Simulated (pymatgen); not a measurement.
# Diffraction lines of SrNi₅As₃

SrNi₅As₃ is orthorhombic, space group Cmcm (No. 63). This is a computed pattern, not a measured one: kinematic X-ray intensities for Cu Kα₁ radiation (1.5406 Å) from 10° to 55°, with B factors of 0.6 to 0.7 Å² and neutral spherical atoms. Lines under 0.5 % of the strongest are left out.

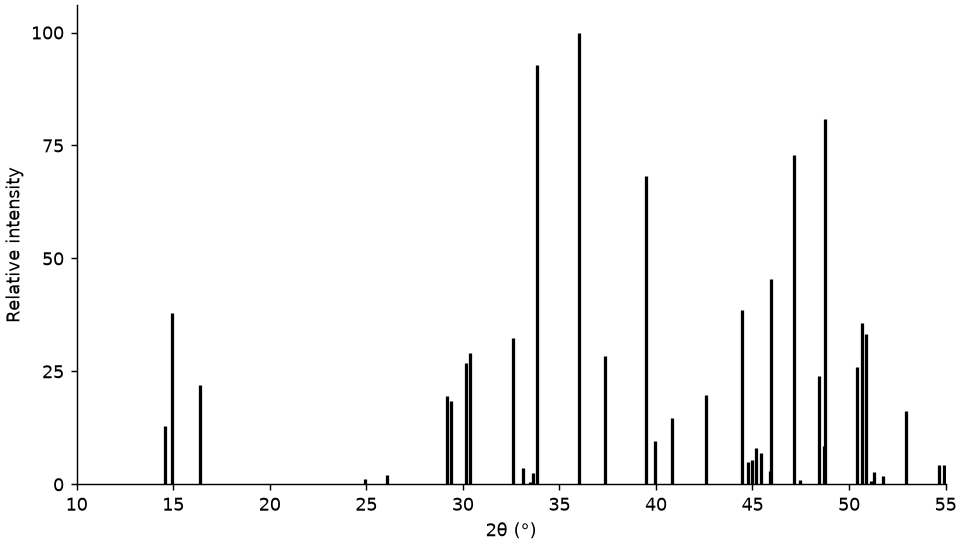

## Exercises

1. What d belongs to the highest line, at 2θ = 36.04°?
2. Where would the line at 45.94° stand with Cr Kα radiation (2.291 Å)?

## Answers

1. d = λ / (2 sin θ) = 1.5406 / (2 × sin 18.020°) = 2.490 Å; the planes are (132).
2. The spacing stays at 1.974 Å, so sin θ = 2.291 / (2 × 1.974) = 0.5803 and 2θ = 70.9°.

Run time: 1.2 s on 1 thread of Arm Neoverse V2, shared host (pymatgen, X-ray powder pattern, SrNi5As3).
